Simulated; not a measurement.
**EuN: single-point calculation**

The run: single-point calculation of EuN (Fm-3m, 4 atoms in the cell). Method and program: DFT, PBE, PAW with the program's default frozen-core files, scalar-relativistic, no spin polarisation.

The structure derives from an entry of the Crystallography Open Database. It belongs to a series of runs on one base structure; here: no spin polarisation, PAW files. Figures and captions count atoms from 1; the log counts them from 0 in places.

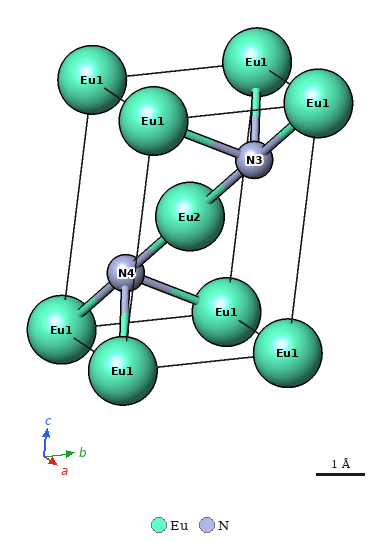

The structure as given in the input (ball-and-stick view of the reduced cell, seen slightly off an axis; atoms are numbered from 1 in the order of the input).

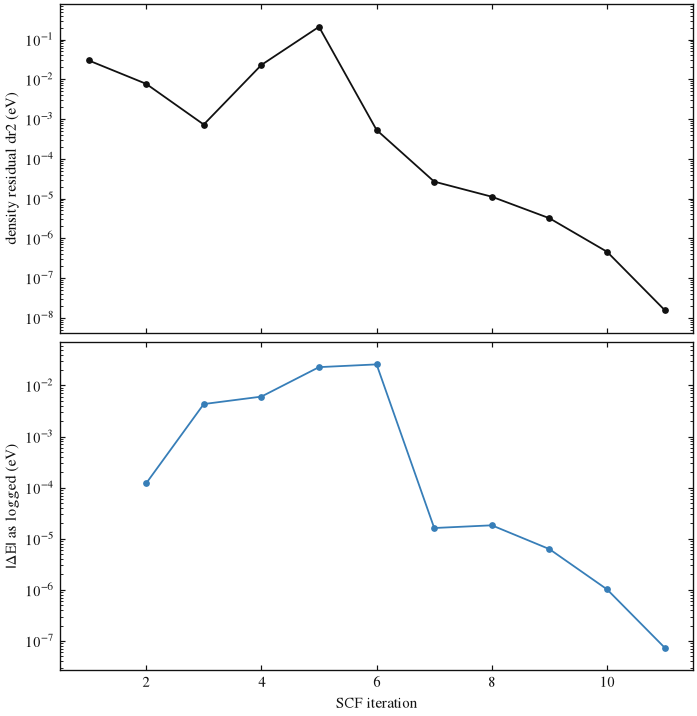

Convergence of the self-consistent field: density residual dr2 and size of the energy change against the SCF iteration. The residual falls unevenly and jumps up by a factor of two or more 2 times on the way down.

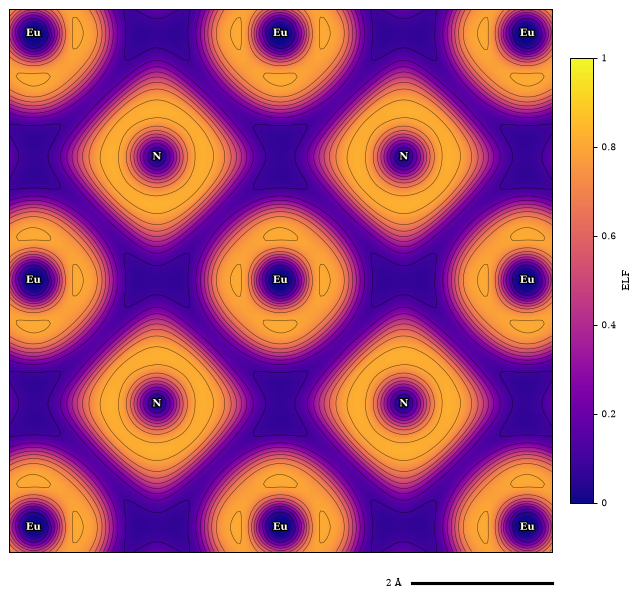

Electron localisation function on the (011) plane of the calculation cell. The section cuts through Eu and N sites. Eu–N (2.51 Å): the ELF peaks at about 0.80 in the valence shell of N, 0.7 Å from its nucleus, and drops to about 0.15 between the two atoms; no shared pair; the contact is polar. The strong features right at Eu lie inside the PAW spheres (semicore, d or f shells) and say nothing about bonding. The fields are those of the smooth PAW valence density.

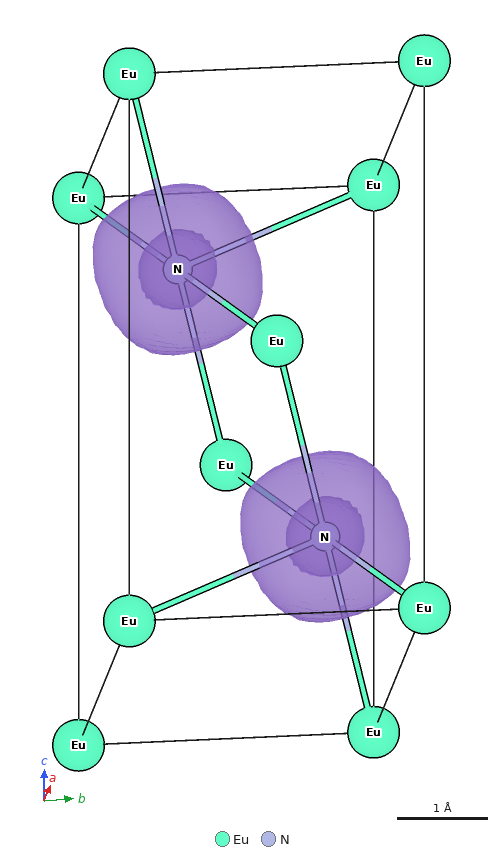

Isosurface of the ELF at 0.7 (purple), seen at an oblique angle. Core shells and regions of very low density are left out. Sticks mark near contacts. The outline is the calculation cell. Along the contacts the grid gives the following. Eu–N (2.51 Å): the ELF peaks at about 0.80 in the valence shell of N, 0.7 Å from its nucleus, and drops to about 0.15 between the two atoms (no shared pair; the contact is polar).

The input and output of the run follow.

## Input
```yaml
crystal:
  lattice:
    - [0.0, 2.507, 2.507]
    - [-2.507, 2.507, 0.0]
    - [-2.507, -2.507, 5.014]
  atoms:
    - { symbol: Eu, position: [0.0, 0.0, 0.0] }
    - { symbol: Eu, position: [0.0, 0.5, 0.5] }
    - { symbol: "N", position: [0.5, 0.25, 0.75] }
    - { symbol: "N", position: [0.5, 0.75, 0.25] }
kpoints:
  mp_grid: { grid: [10, 10, 10] }
scf:
  occupations: { method: fermi_dirac, width: 0.05 }
hamiltonian:
  xc: pbe
  pseudopotentials: { kind: paw }
output:
  forces: true
  stress: true
  eigenvalues: true
  write_density: true
  write_potential: true
  elf: true
  volumetric_format: npy
```

Command:
```bash
dft run input.yaml --threads 2 --pin off --max-ram 6144MiB --backend cpu --events-out ev --progress --plain --runs-dir out
```

## Log
```
band count auto-derived: 35 (N_el = 44.0; filled up to band 22; 27 by the electrons, moments and atoms)
Engine: dft, aarch64-unknown-linux-gnu
Pseudopotentials: kind: paw
Pseudopotential: Eu, paw, valence charge 17, recommended cutoff 420 eV (normal), Eu.paw
Pseudopotential: N, paw, valence charge 5, recommended cutoff 420 eV (normal), N.paw
Functional definition: PBE
  parameter kappa = 0.804
  parameter beta = 0.06672455060314922
  exchange = pbe_x(kappa = kappa, mu = beta*pi^2/3)
  correlation = pbe_c(beta = beta)
Crystal: 4 atoms, lattice volume = 63.026 Å³
Basis set: ecut = 420 eV, 1219 PW (Γ), exchange–correlation on 48×48×90 points (8 copies of the dense FFT grid, shifted against one another)
Bands: 35, of which v1, the nominal top of the filled ones, is band 22 counted from 1 (21 counted from 0)
Symmetry: 24 space group operations
Space group: Fm-3m (ITA 225), of the structure as read, at distance tolerance 4.0e-5 Å
k-points: 116 of 1000
Non-local potential: Eu, projectors of the file, l = 0: 3, l = 1: 2, l = 2: 2, l = 3: 3
Non-local potential: N, projectors of the file, l = 0: 2, l = 1: 2, l = 2: 1
PAW form: soft (Blöchl's): semilocal exchange-correlation on the pseudo side does not see the compensation charge
PAW one-centre angular grid: Eu, 590 points (default); XC on 64 Gauss nodes
PAW one-centre angular grid: N, 110 points (default); XC on 64 Gauss nodes
Initial density: superposition of atomic densities (neutral atoms: chi_scale 0, normalization atom), corrected by the library's trained network
Initial wavefunctions: pseudopotential atomic-orbital guess
Functional: x = pbe(κ = 0.804, μ = 0.2195149727645171), c = pbe(β = 0.06672455060314922)
SCF iter   1: F=—  HF=-18292.685504 eV  |F-HF|=—  |Δ(HF+E_count)|=         —  Δρ=8.21e-3  dr2=2.99e-2  ethr=1.77e-3  ⟨swp⟩=5.7  Hψ=15739  notcnv=0  defer=14
preconditioner: auto → Kerker (q_TF=auto, 2.570 Å⁻¹)  [metal: Δε(μ)=0.000 eV  Ē_g=9.516 eV  σ=0.050 eV  W_gap=0.00  n_scr=22 (ndim 8)  ℏωp=29.6 eV  f_vac=0.000  D(μ)=67.60/eV (n_scr^D=2916)]
SCF iter   2: F=—  HF=-18292.685626 eV  |F-HF|=—  |Δ(HF+E_count)|=   1.21e-4  Δρ=4.42e-3  dr2=7.69e-3  ethr=6.80e-5  ⟨swp⟩=2.1  Hψ=5807  notcnv=0  defer=77
SCF iter   3: F=—  HF=-18292.689942 eV  |F-HF|=—  |Δ(HF+E_count)|=   4.32e-3  Δρ=2.05e-3  dr2=7.27e-4  ethr=1.75e-5  ⟨swp⟩=1.5  Hψ=4061  notcnv=0  defer=77
SCF iter   4: F=—  HF=-18292.695987 eV  |F-HF|=—  |Δ(HF+E_count)|=   6.04e-3  Δρ=1.14e-2  dr2=2.29e-2  ethr=1.65e-6  ⟨swp⟩=2.2  Hψ=6362  notcnv=0  defer=77
SCF iter   5: F=—  HF=-18292.718803 eV  |F-HF|=—  |Δ(HF+E_count)|=   2.28e-2  Δρ=3.38e-2  dr2=2.09e-1  ethr=1.65e-6  ⟨swp⟩=2.0  Hψ=7132  notcnv=0  defer=77  recentre
SCF iter   6: F=—  HF=-18292.692972 eV  |F-HF|=—  |Δ(HF+E_count)|=   2.58e-2  Δρ=1.05e-3  dr2=5.30e-4  ethr=1.65e-6  ⟨swp⟩=2.0  Hψ=7022  notcnv=0  defer=77
SCF iter   7: F=—  HF=-18292.692956 eV  |F-HF|=—  |Δ(HF+E_count)|=   1.62e-5  Δρ=2.70e-4  dr2=2.66e-5  ethr=1.20e-6  ⟨swp⟩=1.0  Hψ=3961  notcnv=0  defer=77
SCF iter   8: F=—  HF=-18292.692938 eV  |F-HF|=—  |Δ(HF+E_count)|=   1.83e-5  Δρ=2.34e-4  dr2=1.11e-5  ethr=6.03e-8  ⟨swp⟩=1.7  Hψ=5175  notcnv=0  defer=77
SCF iter   9: F=—  HF=-18292.692931 eV  |F-HF|=—  |Δ(HF+E_count)|=   6.26e-6  Δρ=7.67e-5  dr2=3.19e-6  ethr=2.51e-8  ⟨swp⟩=1.0  Hψ=3961  notcnv=0  defer=77
SCF iter  10: F=—  HF=-18292.692932 eV  |F-HF|=—  |Δ(HF+E_count)|=   1.02e-6  Δρ=2.55e-5  dr2=4.57e-7  ethr=7.26e-9  ⟨swp⟩=2.7  Hψ=6881  notcnv=0  defer=77
SCF iter  11: F=-18292.692932 eV  HF=-18292.692932 eV  |F-HF|=2.41e-9  |Δ(HF+E_count)|=   7.38e-8  Δρ=5.96e-6  dr2=1.56e-8  ethr=2.27e-10  ⟨swp⟩=11.9  Hψ=29886  notcnv=0
SCF 1 converged in 11 iterations: F = -18292.692932 eV  dr2 = 1.56e-8
  greatest PAW one-centre occupation: 0.991 electrons in one spin orbital (limit 2), on the Eu atom at site 1 (counted from 0), in its partial waves of l = 0
SCF converged after 11 iterations
Free energy (F): -18292.692932 eV
Harris-Foulkes:  -18292.692932 eV  (|F-HF|=2.41e-9)
Internal energy: -18292.176145 eV  (E = F + TS)
E sigma→0 (E₀):  -18292.434539 eV
Entropy (-TS):   -0.516788 eV (-129.197 meV/atom)
Fermi energy:    14.011219 eV
--- Per-component energies (eV) ---
  E_band       = 150.707232
  E_kinetic    = 1004.059932
  E_local      = -3406.192017  (includes V_loc(G=0)·N_el)
  E_nonlocal   = 948.633153
  E_hartree    = 1297.818396
  E_xc         = -496.152578
  E_vxc        = -585.952727  (∫ρ·V_xc dr)
  E_paw        = -12973.809031  (= ΣΔE_a)
  E_vpaw       = -405.472515  (= ΣTr[D̂ρ^β])
  E_aug_tail   = 0.000183  (compensation charges beyond the density's cutoff)
  E_ewald      = -4666.534183
  E_smearing   = -0.516788  (= −TS)
  E_closure    = -0.000000  (closes the sum)
  Σ components = -18292.692932   (vs F -18292.692932, Δ=0.00e0)
--- Forces (eV/Å), atoms counted from 1 ---
  atom   1  Eu    -0.00000000    -0.00000000     0.00000000
  atom   2  Eu    -0.00000000    -0.00000000     0.00000000
  atom   3  N      0.00000000    -0.00000000     0.00000000
  atom   4  N      0.00000000    -0.00000000     0.00000000
  max |Σ_I F_I| component: 6.86e-29 eV/Å
--- Stress (GPa, compression-positive) ---
       -8.952529      -0.000074       0.000074
       -0.000074      -8.952529       0.000074
        0.000074       0.000074      -8.952529
  P = ⅓ Tr σ = -8.9525 GPa (-89.525 kbar)
--- Band table (eV; the first three rows and the last of 116) ---
  k-point 0: bands = ["-26.2652", "-26.1428", "-6.0530", "-4.6544", "-4.6544", "-4.5519", "-4.5519", "-4.5519", "0.8786", "2.6901", "9.8845", "11.4035", "11.4035", "12.5090", "12.5090", "12.5090", "13.8596", "13.8850", "13.8850", "13.9144", "14.0702", "14.0702", "14.1168", "14.1168", "14.1168", "14.1253", "14.1691", "15.2050", "15.2050", "15.2050", "17.1233", "17.1233", "17.1233", "17.6159", "19.2940"]
  k-point 1: bands = ["-26.2622", "-26.1459", "-6.0231", "-4.6520", "-4.6520", "-4.5992", "-4.5544", "-4.5544", "0.9324", "2.6506", "9.9428", "11.4303", "11.4303", "12.4412", "12.4848", "12.4848", "13.8598", "13.8895", "13.8895", "13.9131", "14.0790", "14.0790", "14.1083", "14.1083", "14.1170", "14.1251", "14.1701", "15.0947", "15.1302", "15.1302", "17.1682", "17.1975", "17.1975", "17.7737", "19.2027"]
  k-point 2: bands = ["-26.2537", "-26.1547", "-5.9349", "-4.7318", "-4.6448", "-4.6448", "-4.5619", "-4.5619", "1.0839", "2.5357", "10.1135", "11.5087", "11.5087", "12.2427", "12.4127", "12.4127", "13.8607", "13.9026", "13.9026", "13.9086", "14.0852", "14.0852", "14.1068", "14.1068", "14.1176", "14.1245", "14.1757", "14.8558", "14.9457", "14.9457", "17.2667", "17.4060", "17.4060", "18.1952", "18.8939"]
  k-point 115: bands = ["-26.1149", "-26.1149", "-5.6510", "-5.6510", "-5.1642", "-5.1642", "-4.8197", "-4.8197", "1.9158", "1.9158", "11.1776", "11.1776", "12.0038", "12.0038", "12.2764", "12.2764", "13.9053", "13.9053", "13.9099", "13.9099", "13.9665", "13.9665", "14.0171", "14.0171", "14.0481", "14.0481", "14.1806", "14.1806", "14.2449", "14.2449", "17.3224", "17.3224", "19.6821", "19.6821", "21.3196"]
```

## File rho_z.tsv
```
# z_ang	rho[e/angstrom^3]
# format = dft-planar-average/11
# lattice	0.000000000	2.507000000	2.507000000
# lattice	-2.507000000	2.507000000	0.000000000
# lattice	-2.507000000	-2.507000000	5.014000000
# sites	4
# site	63	0.000000000	0.000000000	0.000000000
# site	63	-2.507000000	0.000000000	2.507000000
# site	7	-2.507000000	0.000000000	5.014000000
# site	7	-2.507000000	2.507000000	2.507000000
0.000000	1.345336e0
0.136464	1.278544e0
0.272928	1.107792e0
0.409391	8.955574e-1
0.545855	6.951911e-1
0.682319	5.383842e-1
0.818783	4.414101e-1
0.955247	4.082978e-1
1.091710	4.282318e-1
1.228174	4.739225e-1
1.364638	5.144196e-1
1.501102	5.330851e-1
1.637566	5.268434e-1
1.774029	4.963023e-1
1.910493	4.499669e-1
2.046957	4.130124e-1
2.183421	4.171406e-1
2.319885	4.818722e-1
2.456348	6.100349e-1
2.592812	7.914628e-1
2.729276	1.002994e0
2.865740	1.202447e0
3.002203	1.328106e0
3.138667	1.328106e0
3.275131	1.202447e0
3.411595	1.002994e0
3.548059	7.914628e-1
3.684522	6.100349e-1
3.820986	4.818722e-1
3.957450	4.171406e-1
4.093914	4.130124e-1
4.230378	4.499669e-1
4.366841	4.963023e-1
4.503305	5.268434e-1
4.639769	5.330851e-1
4.776233	5.144196e-1
4.912697	4.739225e-1
5.049160	4.282318e-1
5.185624	4.082978e-1
5.322088	4.414101e-1
5.458552	5.383842e-1
5.595016	6.951911e-1
5.731479	8.955574e-1
5.867943	1.107792e0
6.004407	1.278544e0
```

## File v_z.tsv
```
# z_ang	v_es[eV]	v_tot[eV]
# format = dft-planar-average/11
# xc	pbe
# density_cutoff_ev	1680
# datasets	Eu=:simpson_from_first_knot:soft	N=:simpson_from_first_knot:soft
# lattice	0.000000000	2.507000000	2.507000000
# lattice	-2.507000000	2.507000000	0.000000000
# lattice	-2.507000000	-2.507000000	5.014000000
# sites	4
# site	63	0.000000000	0.000000000	0.000000000
# site	63	-2.507000000	0.000000000	2.507000000
# site	7	-2.507000000	0.000000000	5.014000000
# site	7	-2.507000000	2.507000000	2.507000000
0.000000	7.262297e-1	-1.156583e1
0.136464	1.125758e0	-1.113271e1
0.272928	2.255522e0	-9.886444e0
0.409391	3.959555e0	-7.967131e0
0.545855	5.992606e0	-5.642629e0
0.682319	8.090363e0	-3.227545e0
0.818783	9.773292e0	-1.272309e0
0.955247	1.059195e1	-2.747714e-1
1.091710	1.054028e1	-2.309735e-1
1.228174	9.970430e0	-7.762369e-1
1.364638	9.353689e0	-1.405659e0
1.501102	9.028755e0	-1.735975e0
1.637566	9.141188e0	-1.622392e0
1.774029	9.642120e0	-1.109955e0
1.910493	1.028977e1	-4.612326e-1
2.046957	1.065911e1	-1.505634e-1
2.183421	1.030168e1	-6.426176e-1
2.319885	9.020326e0	-2.151248e0
2.456348	7.056621e0	-4.419159e0
2.592812	4.949862e0	-6.837930e0
2.729276	3.050140e0	-8.996056e0
2.865740	1.606924e0	-1.060534e1
3.002203	8.276520e-1	-1.145634e1
3.138667	8.276520e-1	-1.145634e1
3.275131	1.606924e0	-1.060534e1
3.411595	3.050140e0	-8.996056e0
3.548059	4.949862e0	-6.837930e0
3.684522	7.056621e0	-4.419159e0
3.820986	9.020326e0	-2.151248e0
3.957450	1.030168e1	-6.426176e-1
4.093914	1.065911e1	-1.505634e-1
4.230378	1.028977e1	-4.612326e-1
4.366841	9.642120e0	-1.109955e0
4.503305	9.141188e0	-1.622392e0
4.639769	9.028755e0	-1.735975e0
4.776233	9.353689e0	-1.405659e0
4.912697	9.970430e0	-7.762369e-1
5.049160	1.054028e1	-2.309735e-1
5.185624	1.059195e1	-2.747714e-1
5.322088	9.773292e0	-1.272309e0
5.458552	8.090363e0	-3.227545e0
5.595016	5.992606e0	-5.642629e0
5.731479	3.959555e0	-7.967131e0
5.867943	2.255522e0	-9.886444e0
6.004407	1.125758e0	-1.113271e1
```

## Summary

- outcome: converged
- space group (tolerance 0.01 Å): Fm-3m (225)
- electrons treated: 44
- free energy: −18292.6929 eV
- Fermi energy: 14.011 eV
- pressure: −8.95 GPa
- largest force (length of the vector): under 0.001 eV/Å
- hardware: 2 threads of Arm Neoverse V1, 24 GiB of memory available, shared host
- wall time: 9.9 s (CPU time 19 s)
- peak memory: 0.48 GiB

The f shell of Eu is treated without spin polarisation, U or a localised state, so a metallic result may be an artefact of the set-up. The cell is under a tension of 9.0 GPa at this level, so it is not at its equilibrium volume.
